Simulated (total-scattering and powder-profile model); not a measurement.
# Preferred orientation in the powder pattern of Ni₂Si

Ni₂Si (space group Pnma, No. 62), with a = 4.990 Å, b = 3.720 Å and c = 7.030 Å. The lines were simulated for Cu Kα₁ radiation, once for crystallites that point in all directions alike and once for a sample with a preferred orientation. Lines that stand closer than their width are drawn as one, and each pattern is scaled to its own strongest.

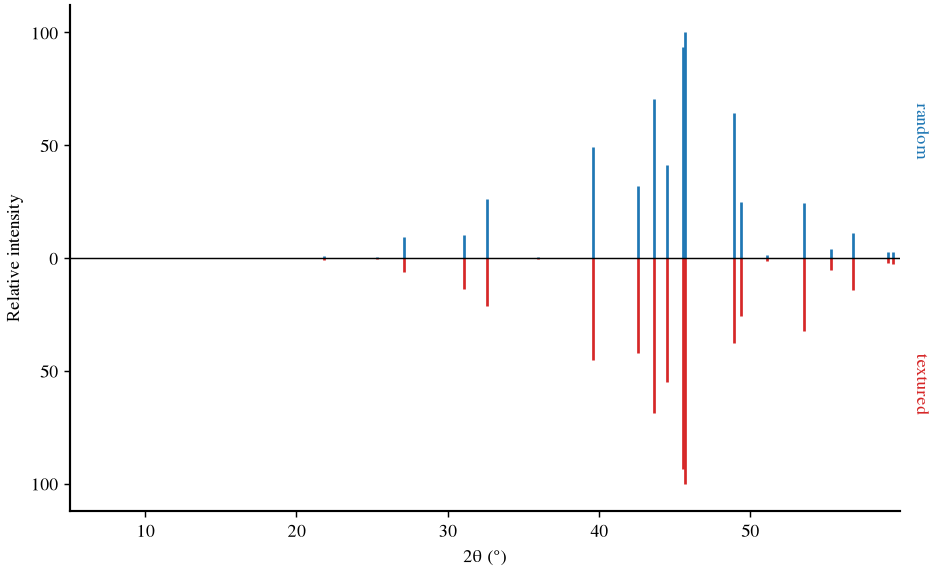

(020) at 48.9° changes most, from 64 % to 38 % of the strongest peak. The texture follows the March–Dollase function with parameter 1.2, over 1: crystallites lie mostly with (010) planes standing on the sample's surface, as needles do, and reflections of planes near to (010) lose.
